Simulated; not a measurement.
**Predicting a coupling of BaCr2As2 from a short series in isotropic strain**

One exchange coupling of BaCr2As2 was computed for several values of isotropic strain. Fit a simple law to all rows but one, and predict the row left out.

Program: an electronic-structure code. Level of theory: PBEsol; plane-wave spin-polarised DFT, collinear, PAW, exchange couplings from one run's states; PAW set soft_1. Results are calculated unless marked as measured.

In doubt: couplings from runs with rigid moments are approximate, which bears on exchange couplings and what follows from them.

## Step 1: The starting structure

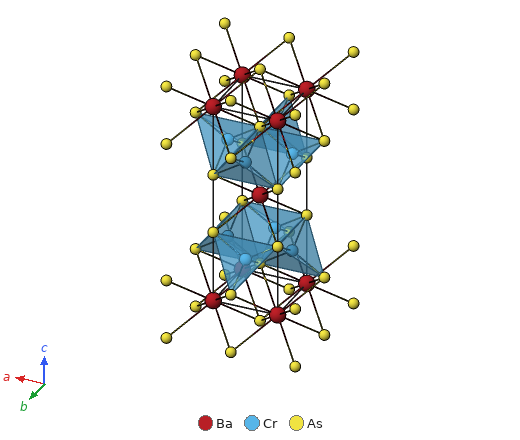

Start, viewed from a free direction; barium red, chromium blue, arsenic yellow. This picture shows the conventional cell, with its axes. Some periodic images of atoms are drawn too.

## Step 2: The reference run

Input file input.yaml:

```yaml
crystal:
  lattice:
    - [-2.065104, 2.065104, 6.496691]
    - [2.065104, -2.065104, 6.496691]
    - [2.065104, 2.065104, -6.496691]
  atoms:
    - { symbol: Ba, position: [0.0, 0.0, 0.0] }
    - { symbol: Cr, position: [0.75, 0.25, 0.5], spin: 2.4 }
    - { symbol: Cr, position: [0.25, 0.75, 0.5], spin: -2.4 }
    - { symbol: As, position: [0.351788, 0.351788, 0.0] }
    - { symbol: As, position: [0.648212, 0.648212, 0.0] }
magnetization:
  spin_polarized: true
kpoints:
  mp_grid: { grid: [14, 14, 14] }
  band_path:
    path:
      - [0.0, 0.0, 0.0]
      - [0.0, 0.0, 0.5]
      - [0.25, 0.25, 0.25]
      - [0.0, 0.5, 0.0]
      - [0.0, 0.0, 0.0]
      - [0.5, 0.5, -0.5]
      - [0.2752603546, 0.7247396454, -0.2752603546]
    npoints: 11
hamiltonian:
  xc: pbesol
  pseudopotentials: { kind: paw, paw: { folder: soft_1 }, xc_functional: pbe }
scf:
  occupations: { method: fermi_dirac, width: 0.1 }
  lower_state_search: "off"
output:
  write_bands: true
  eigenstates:
    nscf_kmesh: { grid: [14, 14, 14] }
    top_band: c68
    exchange_couplings: { magnetic: [{ species: Cr }] }
checkpoint:
  read: ground.run
```

Launch:

```console
dft run input.yaml --threads 4 --pin off --max-ram 8192MiB --backend cpu --events-out ev --progress --plain --runs-dir out
```

Numbers of over 12 decimals in the logs are rounded to 6 here.

The program printed:

```text
[...]
k-point 0 ↑: bands = [... 30 lower, 9.3014, 10.1060, 11.6647, 11.7835, 11.7835, 11.9662, 12.0395, 13.2142, ... 6 higher]
  k-point 1 ↑: bands = [... 30 lower, 9.3754, 10.1335, 11.4558, 11.6438, 11.9254, 11.9868, 12.0318, 13.1926, ... 6 higher]
  k-point 2 ↑: bands = [... 30 lower, 9.4944, 10.1672, 11.1040, 11.4238, 11.8241, 12.0563, 12.1728, 13.1757, ... 6 higher]
  k-point 243 ↓: bands = [... 30 lower, 9.3037, 10.2722, 10.6569, 11.8597, 11.9148, 11.9148, 12.0846, 13.2168, ... 6 higher]
[key lines of the parts left out:]
SCF converged after 3 iterations
Magnetization: -0.0000 μB (34.0000 up, 34.0000 down)
Free energy (F): -22189.554118 eV
Fermi energy:    11.186088 eV
```

The job ended after 5.6 min (4 threads of Arm Neoverse V2, shared host; peak memory 3 GiB; 22 min of CPU time).

No rotation is typed; constrained moments failed or did not fit here, and the run fell back to rigid ones.

The state is antiferromagnetic, the couplings are taken by the formula for rigid moments, and E = −Σ J_ij e_i·e_j over ordered pairs of unit vectors. The series follows the Cr–Cr pairs at 4.13 Å that are the strongest in this run. The other runs scale the cell and the atoms with it by 1 + ε, without relaxing, and converge the same order anew.

## Step 3: The series

| strain ε (%) | J (meV) | mean-field temperature (K) | largest moment (μB) | cheapest rotation on the mesh | gap |
| --- | --- | --- | --- | --- | --- |
| -4 | 20.72 | 710 | 1.83 | negative | none |
| -2 | ? | ? | ? | ? | ? |
| -1 | 25.03 | 849 | 2.27 | negative | none |
| 0 | 25.85 | 865 | 2.40 | negative | none |
| +1 | 26.48 | 872 | 2.51 | negative | none |
| +2 | 26.8 | 864 | 2.63 | negative | none |
| +4 | 26.92 | 820 | 2.83 | negative | none |

The cheapest rotation is the lowest energy of a small turn of the moments; a negative one marks a state that is not the lowest by its couplings. Wanted: J at strain ε = -2 %.

## Step 4: The fit

J is a net of several terms, and no law is assured; as a first guess try a power of the distance, |J| ∝ d^(−n), a straight line of ln|J| against ln(1 + ε): ln|J| = a + b ln(1 + ε), with n = −b.

| x = ln(1 + ε) | y = ln\|J\| | x − x̄ | y − ȳ | fit |
| --- | --- | --- | --- | --- |
| -0.04082 | 3.031 | -0.0438 | -0.196 | 3.082 |
| -0.01005 | 3.220 | -0.0131 | -0.00678 | 3.184 |
| 0 | 3.252 | -0.00302 | 0.0255 | 3.217 |
| 0.009950 | 3.276 | 0.00693 | 0.0495 | 3.250 |
| 0.01980 | 3.288 | 0.0168 | 0.0615 | 3.282 |
| 0.03922 | 3.293 | 0.0362 | 0.0660 | 3.346 |

With x̄ = 0.003017 and ȳ = 3.227, least squares gives b = Σ(x − x̄)(y − ȳ)/Σ(x − x̄)² = 3.303 and a = ȳ − b x̄ = 3.217. At x = -0.02020 the line gives y = 3.150, so J = 23.3 meV.

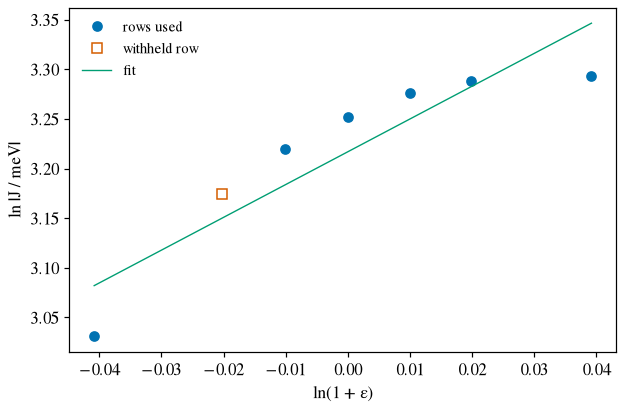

The straight-line fit, with the withheld run beside it.

## Step 5: What came out

```json
{"J predicted by the fit": "23.3 meV", "J of the withheld run": "23.9 meV", "mean-field temperature of the withheld run": "819 K", "largest moment of the withheld run": "2.13 μB", "its cheapest rotation and gap": "negative, none"}
```

**Reading.** The fit predicts 23.3 meV, and the withheld run gave 23.9 meV: a miss of 2.4 %. The line holds the rows used within 6 % of J. No exponent is read from so poor a fit. In 7 of the 7 runs the program gave no Tyablikov temperature (state not lowest). In every row the state is not the lowest by its own couplings, so another order may lie lower. Where the cheapest rotation is negative the state is not the lowest by its own couplings, or nearly so, and the mean-field temperature can be that of another order; the fit is made on J alone.

To bear in mind: Computed site moments are counted inside spheres whose size follows the cell. Couplings at rigid moments can miss size and sign. Atoms were strained with the cell and not relaxed. Temperatures are mean-field values for classical spins, which lie above the model's own transition. Against total energies, these couplings put the other orders at 16 meV («antiferro q=(1/2,1/2,1/2) +−+−», self-consistent 58), 20 meV («ferro ++», self-consistent 63), 89 meV («antiferro q=(0,1/2,0) +−+−», self-consistent 101) and 206 meV («antiferro q=(0,0,1/2) +−+−», self-consistent 168) a magnetic atom above «antiferro +−» (free energies at a smearing of 0.1 eV; pairs out to 11.3 Å, the last 1 Å of which moves the sums by up to 11 meV; q in fractions of the reciprocal vectors of the smallest cell). The cell is a computed entry of a database, at its computed volume; whether it is the phase that this substance takes at low temperature was not checked, so the results belong to this structure alone. The program's own search for lower states was off in the run that this rests on.

[Logs and program files are shortened in this print: banners, set-up blocks, solver, clock and traceback lines can be left out without a mark of their own.]

[Logs are printed without paths, hosts, clocks, repeated set-up lines and the standing remarks that a program may print on its own settings, such as how far it seeks lower states.]

[Hosts, paths, dates, database ids (printed as entryN), source tags and the programs' standing remarks are cut or masked in the printed files.]

[Where a cell is said to come from a database of computed structures, the database is the Materials Project.]
